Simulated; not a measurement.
# Counting the atoms in a cell of LaH₃

LaH₃ in the tetragonal space group I4/mmm; a = 3.872 Å and c = 5.549 Å. Cell and atoms were relaxed with PBEsol.

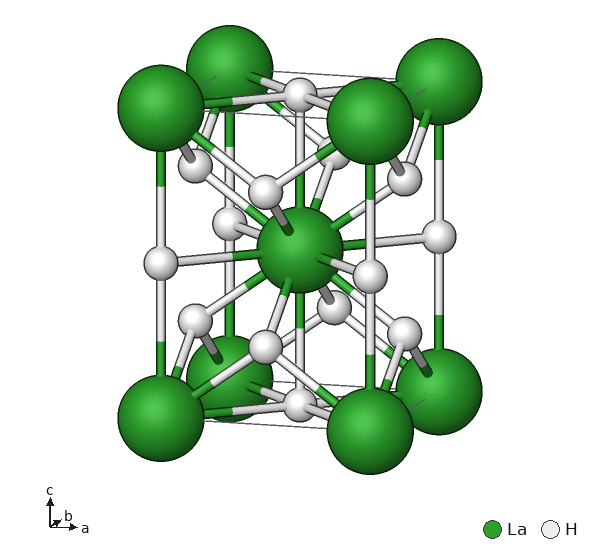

An atom on a face belongs half to this cell, one on an edge a quarter and one at a corner an eighth, since the neighbouring cells share it. That gives:

| element | place | drawn | share of each | atoms |
| --- | --- | --- | --- | --- |
| La | at a corner | 8 | 1/8 | 1 |
| La | inside | 1 | 1 | 1 |
| H | on an edge | 4 | 1/4 | 1 |
| H | on a face | 10 | 1/2 | 5 |

So the cell holds 2 La and 6 H, which is two formula units of LaH₃.

Its volume is 83.20 Å³ and the atoms in it weigh 283.86 u, so the density is 283.86 × 1.6605 / 83.20 = 5.67 g/cm³.

Whether LaH₃ takes this structure at room conditions isn't tested here.

Run time: 33 s on 4 threads of Arm Neoverse V2, shared host (cell relaxation, PBEsol, LaH3, 4 atoms, k-mesh 14×14×14, cutoff 420 eV).
